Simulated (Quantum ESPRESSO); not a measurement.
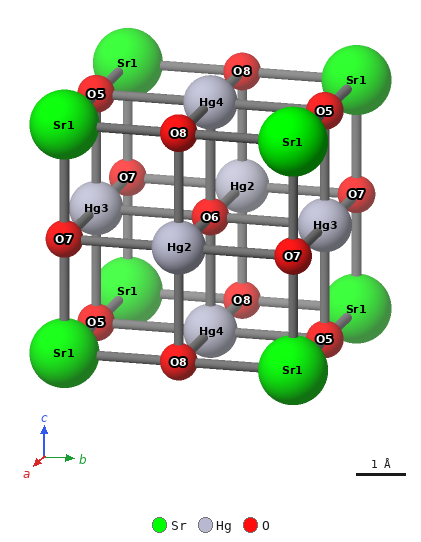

The structure (ball-and-stick view of the cell of the calculation, seen slightly off an axis; atoms are numbered from 1 in the order of the input). An atom can appear more than once, as a periodic image. Near neighbours in the periodic cell (some may lie outside the picture): Sr has 6 O at 2.46 Å; Hg has 6 O at 2.46 Å; O has 4 Hg at 2.46 Å and 2 Sr at 2.46 Å; O has 6 Hg at 2.46 Å.

Run report: SrHg3O4, band-structure run (part 1 of 2)

The run: band-structure run of SrHg3O4 (8 atoms in the cell). Method and program: Kohn-Sham DFT of a periodic cell, rPW86PBE with rVV10, PseudoDojo 0.4 SR PBE stringent, no spin polarisation (Quantum ESPRESSO 7.5).

The structure was made by swapping elements on the sites of another compound; it need not be a known phase.

Input file:
```
&CONTROL
  calculation = 'scf'
  prefix = 'pwscf'
  outdir = './tmp'
  pseudo_dir = './pseudo'
  tprnfor = .true.
  tstress = .true.
  disk_io = 'low'
/
&SYSTEM
  ibrav = 0
  nat = 8
  ntyp = 3
  ecutwfc = 92
  nbnd = 61
  input_dft = 'rvv10'
  occupations = 'smearing'
  smearing = 'fd'
  degauss = 0.01469973
/
&ELECTRONS
  conv_thr = 1.6d-09
  electron_maxstep = 120
  mixing_beta = 0.5
/
ATOMIC_SPECIES
Sr    87.6200 Sr.upf
Hg   200.5920 Hg.upf
O     15.9990 O.upf
CELL_PARAMETERS angstrom
   4.9268316100    0.0000000000    0.0000000000
   0.0000000000    4.9268316100    0.0000000000
   0.0000000000    0.0000000000    4.9268316100
ATOMIC_POSITIONS crystal
Sr     0.0000000000    0.0000000000    0.0000000000
Hg     0.0000000000    0.5000000000    0.5000000000
Hg     0.5000000000    0.0000000000    0.5000000000
Hg     0.5000000000    0.5000000000    0.0000000000
O      0.5000000000    0.0000000000    0.0000000000
O      0.5000000000    0.5000000000    0.5000000000
O      0.0000000000    0.0000000000    0.5000000000
O      0.0000000000    0.5000000000    0.0000000000
K_POINTS automatic
6 6 6 0 0 0
```

File pp_density.in:
```
&INPUTPP
  prefix = 'pwscf'
  outdir = './tmp'
  filplot = 'density.dat'
  plot_num = 0
/
&PLOT
  nfile = 1
  filepp(1) = 'density.dat'
  iflag = 3
  output_format = 6
  fileout = 'density.cube'
/
```

File pp_potential.in:
```
&INPUTPP
  prefix = 'pwscf'
  outdir = './tmp'
  filplot = 'potential.dat'
  plot_num = 11
/
&PLOT
  nfile = 1
  filepp(1) = 'potential.dat'
  iflag = 3
  output_format = 6
  fileout = 'potential.cube'
/
```

File pp_elf.in:
```
&INPUTPP
  prefix = 'pwscf'
  outdir = './tmp'
  filplot = 'elf.dat'
  plot_num = 8
/
&PLOT
  nfile = 1
  filepp(1) = 'elf.dat'
  iflag = 3
  output_format = 6
  fileout = 'elf.cube'
/
```

File bands.in:
```
&CONTROL
  calculation = 'bands'
  prefix = 'pwscf'
  outdir = './tmp'
  pseudo_dir = './pseudo'
  disk_io = 'low'
  verbosity = 'high'
/
&SYSTEM
  ibrav = 0
  nat = 8
  ntyp = 3
  ecutwfc = 92
  nbnd = 61
  input_dft = 'rvv10'
  occupations = 'smearing'
  smearing = 'fd'
  degauss = 0.01469973
/
&ELECTRONS
  conv_thr = 1d-08
  electron_maxstep = 120
  mixing_beta = 0.5
  diago_full_acc = .true.
/
ATOMIC_SPECIES
Sr    87.6200 Sr.upf
Hg   200.5920 Hg.upf
O     15.9990 O.upf
CELL_PARAMETERS angstrom
   4.9268316100    0.0000000000    0.0000000000
   0.0000000000    4.9268316100    0.0000000000
   0.0000000000    0.0000000000    4.9268316100
ATOMIC_POSITIONS crystal
Sr     0.0000000000    0.0000000000    0.0000000000
Hg     0.0000000000    0.5000000000    0.5000000000
Hg     0.5000000000    0.0000000000    0.5000000000
Hg     0.5000000000    0.5000000000    0.0000000000
O      0.5000000000    0.0000000000    0.0000000000
O      0.5000000000    0.5000000000    0.5000000000
O      0.0000000000    0.0000000000    0.5000000000
O      0.0000000000    0.5000000000    0.0000000000
K_POINTS crystal
60
 0.0000000000  0.0000000000  0.0000000000 1
 0.0000000000  0.0714285714  0.0000000000 1
 0.0000000000  0.1428571429  0.0000000000 1
 0.0000000000  0.2142857143  0.0000000000 1
 0.0000000000  0.2857142857  0.0000000000 1
 0.0000000000  0.3571428571  0.0000000000 1
 0.0000000000  0.4285714286  0.0000000000 1
 0.0000000000  0.5000000000  0.0000000000 1
 0.0714285714  0.5000000000  0.0000000000 1
 0.1428571429  0.5000000000  0.0000000000 1
 0.2142857143  0.5000000000  0.0000000000 1
 0.2857142857  0.5000000000  0.0000000000 1
 0.3571428571  0.5000000000  0.0000000000 1
 0.4285714286  0.5000000000  0.0000000000 1
 0.5000000000  0.5000000000  0.0000000000 1
 0.4545454545  0.4545454545  0.0000000000 1
 0.4090909091  0.4090909091  0.0000000000 1
 0.3636363636  0.3636363636  0.0000000000 1
 0.3181818182  0.3181818182  0.0000000000 1
 0.2727272727  0.2727272727  0.0000000000 1
 0.2272727273  0.2272727273  0.0000000000 1
 0.1818181818  0.1818181818  0.0000000000 1
 0.1363636364  0.1363636364  0.0000000000 1
 0.0909090909  0.0909090909  0.0000000000 1
 0.0454545455  0.0454545455  0.0000000000 1
 0.0000000000  0.0000000000  0.0000000000 1
 0.0357142857  0.0357142857  0.0357142857 1
 0.0714285714  0.0714285714  0.0714285714 1
 0.1071428571  0.1071428571  0.1071428571 1
 0.1428571429  0.1428571429  0.1428571429 1
 0.1785714286  0.1785714286  0.1785714286 1
 0.2142857143  0.2142857143  0.2142857143 1
 0.2500000000  0.2500000000  0.2500000000 1
 0.2857142857  0.2857142857  0.2857142857 1
 0.3214285714  0.3214285714  0.3214285714 1
 0.3571428571  0.3571428571  0.3571428571 1
 0.3928571429  0.3928571429  0.3928571429 1
 0.4285714286  0.4285714286  0.4285714286 1
 0.4642857143  0.4642857143  0.4642857143 1
 0.5000000000  0.5000000000  0.5000000000 1
 0.4545454545  0.5000000000  0.4545454545 1
 0.4090909091  0.5000000000  0.4090909091 1
 0.3636363636  0.5000000000  0.3636363636 1
 0.3181818182  0.5000000000  0.3181818182 1
 0.2727272727  0.5000000000  0.2727272727 1
 0.2272727273  0.5000000000  0.2272727273 1
 0.1818181818  0.5000000000  0.1818181818 1
 0.1363636364  0.5000000000  0.1363636364 1
 0.0909090909  0.5000000000  0.0909090909 1
 0.0454545455  0.5000000000  0.0454545455 1
 0.0000000000  0.5000000000  0.0000000000 1
 0.5000000000  0.5000000000  0.0000000000 1
 0.5000000000  0.5000000000  0.0625000000 1
 0.5000000000  0.5000000000  0.1250000000 1
 0.5000000000  0.5000000000  0.1875000000 1
 0.5000000000  0.5000000000  0.2500000000 1
 0.5000000000  0.5000000000  0.3125000000 1
 0.5000000000  0.5000000000  0.3750000000 1
 0.5000000000  0.5000000000  0.4375000000 1
 0.5000000000  0.5000000000  0.5000000000 1
```

Hardware: 1 thread of Intel Xeon (Sapphire Rapids), 16 GiB of memory available, shared host.

Run as:
```bash
OMP_NUM_THREADS=1 pw.x -in pw.in > pw.out
OMP_NUM_THREADS=1 pp.x -in pp_density.in > pp_density.out
OMP_NUM_THREADS=1 pp.x -in pp_potential.in > pp_potential.out
OMP_NUM_THREADS=1 pp.x -in pp_elf.in > pp_elf.out
OMP_NUM_THREADS=1 pw.x -in bands.in > bands.out
```

The program's output:
```
This program is part of the open-source Quantum ESPRESSO suite
     for quantum simulation of materials; please cite
         "P. Giannozzi et al., J. Phys.:Condens. Matter 21 395502 (2009);
         "P. Giannozzi et al., J. Phys.:Condens. Matter 29 465901 (2017);
         "P. Giannozzi et al., J. Chem. Phys. 152 154105 (2020);
          URL
     in publications or presentations arising from this work. More details at

     IMPORTANT: XC functional enforced from input :
     Exchange-correlation= RVV10
                           (   1   4  13   4  26   0   0)
     Any further DFT definition will be discarded
     Please, verify this is what you really want

     Message from routine setup:
     using ibrav=0 with symmetry is DISCOURAGED, use correct ibrav instead

     G-vector sticks info
     --------------------
     sticks:   dense  smooth     PW     G-vecs:    dense   smooth      PW
     Sum        2545    2545    717                96177    96177   14363

     Using Slab Decomposition

     bravais-lattice index     =            0
     lattice parameter (alat)  =       9.3104  a.u.
     unit-cell volume          =     807.0487 (a.u.)^3
     number of atoms/cell      =            8
     number of atomic types    =            3
     number of electrons       =        94.00
     number of Kohn-Sham states=           61
     kinetic-energy cutoff     =      92.0000  Ry
     charge density cutoff     =     368.0000  Ry
     scf convergence threshold =      1.6E-09
     mixing beta               =       0.5000
     number of iterations used =            8  plain     mixing
     Exchange-correlation= RVV10
                           (   1   4  13   4  26   0   0)

     celldm(1)=   9.310362  celldm(2)=   0.000000  celldm(3)=   0.000000
     celldm(4)=   0.000000  celldm(5)=   0.000000  celldm(6)=   0.000000

     crystal axes: (cart. coord. in units of alat)
               a(1) = (   1.000000   0.000000   0.000000 )
               a(2) = (   0.000000   1.000000   0.000000 )
               a(3) = (   0.000000   0.000000   1.000000 )

     reciprocal axes: (cart. coord. in units 2 pi/alat)
               b(1) = (  1.000000  0.000000  0.000000 )
               b(2) = (  0.000000  1.000000  0.000000 )
               b(3) = (  0.000000  0.000000  1.000000 )

     PseudoPot. # 1 for Sr read from file:
     Sr.upf
     Pseudo is Norm-conserving + core correction, Zval = 10.0
     Generated using ONCVPSP code by D. R. Hamann
     Using radial grid of 1834 points,  6 beta functions with:
                l(1) =   0
                l(2) =   0
                l(3) =   1
                l(4) =   1
                l(5) =   2
                l(6) =   2

     PseudoPot. # 2 for Hg read from file:
     Hg.upf
     Pseudo is Norm-conserving + core correction, Zval = 20.0
     Generated using ONCVPSP code by D. R. Hamann
     Using radial grid of 1262 points,  7 beta functions with:
                l(1) =   0
                l(2) =   0
                l(3) =   1
                l(4) =   1
                l(5) =   2
                l(6) =   2
                l(7) =   3

     PseudoPot. # 3 for O  read from file:
     O.upf
     Pseudo is Norm-conserving + core correction, Zval =  6.0
     Generated using ONCVPSP code by D. R. Hamann
     Using radial grid of  936 points,  5 beta functions with:
                l(1) =   0
                l(2) =   0
                l(3) =   1
                l(4) =   1
                l(5) =   2

     atomic species   valence    mass     pseudopotential
     Sr               10.00    87.62000     Sr( 1.00)
     Hg               20.00   200.59200     Hg( 1.00)
     O                 6.00    15.99900     O ( 1.00)

     48 Sym. Ops., with inversion, found

   Cartesian axes

     site n.     atom                  positions (alat units)
         1        Sr     tau(   1) = (   0.0000000   0.0000000   0.0000000  )
         2        Hg     tau(   2) = (   0.0000000   0.5000000   0.5000000  )
         3        Hg     tau(   3) = (   0.5000000   0.0000000   0.5000000  )
         4        Hg     tau(   4) = (   0.5000000   0.5000000   0.0000000  )
         5        O      tau(   5) = (   0.5000000   0.0000000   0.0000000  )
         6        O      tau(   6) = (   0.5000000   0.5000000   0.5000000  )
         7        O      tau(   7) = (   0.0000000   0.0000000   0.5000000  )
         8        O      tau(   8) = (   0.0000000   0.5000000   0.0000000  )

     number of k points=    20  Fermi-Dirac smearing, width (Ry)=  0.0147
                       cart. coord. in units 2pi/alat
        k(    1) = (   0.0000000   0.0000000   0.0000000), wk =   0.0092593
        k(    2) = (   0.0000000   0.0000000   0.1666667), wk =   0.0555556
        k(    3) = (   0.0000000   0.0000000   0.3333333), wk =   0.0555556
        k(    4) = (   0.0000000   0.0000000  -0.5000000), wk =   0.0277778
        k(    5) = (   0.0000000   0.1666667   0.1666667), wk =   0.1111111
        k(    6) = (   0.0000000   0.1666667   0.3333333), wk =   0.2222222
        k(    7) = (   0.0000000   0.1666667  -0.5000000), wk =   0.1111111
        k(    8) = (   0.0000000   0.3333333   0.3333333), wk =   0.1111111
        k(    9) = (   0.0000000   0.3333333  -0.5000000), wk =   0.1111111
        k(   10) = (   0.0000000  -0.5000000  -0.5000000), wk =   0.0277778
        k(   11) = (   0.1666667   0.1666667   0.1666667), wk =   0.0740741
        k(   12) = (   0.1666667   0.1666667   0.3333333), wk =   0.2222222
        k(   13) = (   0.1666667   0.1666667  -0.5000000), wk =   0.1111111
        k(   14) = (   0.1666667   0.3333333   0.3333333), wk =   0.2222222
        k(   15) = (   0.1666667   0.3333333  -0.5000000), wk =   0.2222222
        k(   16) = (   0.1666667  -0.5000000  -0.5000000), wk =   0.0555556
        k(   17) = (   0.3333333   0.3333333   0.3333333), wk =   0.0740741
        k(   18) = (   0.3333333   0.3333333  -0.5000000), wk =   0.1111111
        k(   19) = (   0.3333333  -0.5000000  -0.5000000), wk =   0.0555556
        k(   20) = (  -0.5000000  -0.5000000  -0.5000000), wk =   0.0092593

     Dense  grid:    96177 G-vectors     FFT dimensions: (  60,  60,  60)

     Initial potential from superposition of free atoms

     starting charge      93.9914, renormalised to      94.0000

Carrying out rVV10 run using the following parameters:
Nqs =      20    Nr_points =    1024   r_max =   100.000
b_value =  6.30000    beta =  0.00901
     q_mesh =  0.00010000  0.00030000  0.00058939  0.00100810
               0.00161396  0.00249058  0.00375900  0.00559430
               0.00824984  0.01209221  0.01765183  0.02569619
               0.03733578  0.05417739  0.07854596  0.11380545
               0.16482331  0.23864234  0.34545298  0.50000000

Gradients computed in Reciprocal space

     Starting wfcs are   51 randomized atomic wfcs +   10 random wfcs

     Self-consistent Calculation

     iteration #  1     ecut=    92.00 Ry     beta= 0.50
     Davidson diagonalization with overlap
     ethr =  1.00E-02,  avg # of iterations =  5.5

     total energy              =   -1196.70872234 Ry
     estimated scf accuracy    <       2.49938247 Ry

     iteration #  2     ecut=    92.00 Ry     beta= 0.50
     Davidson diagonalization with overlap
     ethr =  2.66E-03,  avg # of iterations =  2.2

     total energy              =   -1197.26304174 Ry
     estimated scf accuracy    <       2.39352274 Ry

     iteration #  3     ecut=    92.00 Ry     beta= 0.50
     Davidson diagonalization with overlap
     ethr =  2.55E-03,  avg # of iterations =  2.0

     total energy              =   -1197.66162669 Ry
     estimated scf accuracy    <       0.51413977 Ry

     iteration #  4     ecut=    92.00 Ry     beta= 0.50
     Davidson diagonalization with overlap
     ethr =  5.47E-04,  avg # of iterations =  1.5

     total energy              =   -1197.71224762 Ry
     estimated scf accuracy    <       0.02076077 Ry

     iteration #  5     ecut=    92.00 Ry     beta= 0.50
     Davidson diagonalization with overlap
     ethr =  2.21E-05,  avg # of iterations =  6.3

     total energy              =   -1197.71452585 Ry
     estimated scf accuracy    <       0.00456983 Ry

     iteration #  6     ecut=    92.00 Ry     beta= 0.50
     Davidson diagonalization with overlap
     ethr =  4.86E-06,  avg # of iterations =  2.5

     total energy              =   -1197.71514728 Ry
     estimated scf accuracy    <       0.00006890 Ry

     iteration #  7     ecut=    92.00 Ry     beta= 0.50
     Davidson diagonalization with overlap
     ethr =  7.33E-08,  avg # of iterations =  2.1

     total energy              =   -1197.71515493 Ry
     estimated scf accuracy    <       0.00001502 Ry

     iteration #  8     ecut=    92.00 Ry     beta= 0.50
     Davidson diagonalization with overlap
     ethr =  1.60E-08,  avg # of iterations =  2.0

     total energy              =   -1197.71515723 Ry
     estimated scf accuracy    <       0.00000088 Ry

     iteration #  9     ecut=    92.00 Ry     beta= 0.50
     Davidson diagonalization with overlap
     ethr =  9.34E-10,  avg # of iterations =  2.0

     total energy              =   -1197.71515731 Ry
     estimated scf accuracy    <       0.00000018 Ry

     iteration # 10     ecut=    92.00 Ry     beta= 0.50
     Davidson diagonalization with overlap
     ethr =  1.90E-10,  avg # of iterations =  2.0

     total energy              =   -1197.71515735 Ry
     estimated scf accuracy    <       0.00000003 Ry

     iteration # 11     ecut=    92.00 Ry     beta= 0.50
     Davidson diagonalization with overlap
     ethr =  3.06E-11,  avg # of iterations =  1.8

     End of self-consistent calculation

          k = 0.0000 0.0000 0.0000 ( 12053 PWs)   bands (ev):

  -101.7517-101.7514-101.7514 -50.0562 -50.0562 -50.0562 -50.0546 -50.0546
   -50.0546 -50.0355 -50.0355 -50.0355 -20.2129  -5.2896  -4.7661  -4.7216
    -4.7216  -2.5125  -2.5125  -2.5125   5.9611   5.9611   5.9611   6.6025
     6.6025   6.6025   6.8051   6.8051   7.0265   7.1691   7.1691   7.1855
     7.1855   7.1855   7.2743   8.2061   8.2061   8.2061   9.4695   9.4695
     9.4695   9.7356   9.9599   9.9599   9.9599  10.8486  10.8486  10.8486
    12.5408  12.5408  18.6537  18.6537  18.6537  19.4613  19.4613  19.4613
    21.6557  21.6557  22.8110  23.3350  23.3351

          k = 0.0000 0.0000 0.1667 ( 11993 PWs)   bands (ev):

  -101.7517-101.7515-101.7514 -50.0560 -50.0560 -50.0560 -50.0547 -50.0547
   -50.0546 -50.0357 -50.0356 -50.0356 -20.2118  -5.2741  -4.8791  -4.7488
    -4.6996  -2.5124  -2.5124  -2.2537   5.9802   5.9925   5.9925   6.5406
     6.5823   6.5959   6.5959   6.6622   6.7089   6.8257   6.9785   6.9785
     7.0944   7.1856   7.2209   8.3995   8.3995   8.5164   9.0628   9.4810
     9.4810   9.5786   9.9552   9.9552  10.3601  10.8833  10.8833  11.3552
    13.0232  13.1030  18.4448  18.4448  18.6362  19.2502  19.8031  19.8031
    21.3586  21.9786  23.0068  23.2530  23.2549

          k = 0.0000 0.0000 0.3333 ( 12004 PWs)   bands (ev):

  -101.7516-101.7515-101.7514 -50.0557 -50.0557 -50.0556 -50.0548 -50.0548
   -50.0546 -50.0361 -50.0357 -50.0357 -20.2095  -5.3151  -5.0194  -4.7481
    -4.6549  -2.5122  -2.5122  -1.7931   6.0081   6.0229   6.0319   6.0957
     6.0957   6.1422   6.5337   6.5337   6.5372   6.6826   6.6826   6.8504
     7.0589   7.1857   7.2201   8.6237   8.6505   8.6505   8.8881   9.5525
     9.5525   9.6871   9.8012   9.9262   9.9262  10.9539  10.9539  12.8343
    13.9217  14.3167  18.1905  18.1905  18.6013  19.0115  20.3859  20.3859
    20.5805  22.0287  22.5106  22.5106  22.5744

          k = 0.0000 0.0000-0.5000 ( 12012 PWs)   bands (ev):
```

The Quantum ESPRESSO run behind this (8 atoms in its input) took 7.1 min of wall time on one thread of Intel Xeon Platinum 8488C (Sapphire Rapids). The machine was shared with other jobs, which can slow a run.
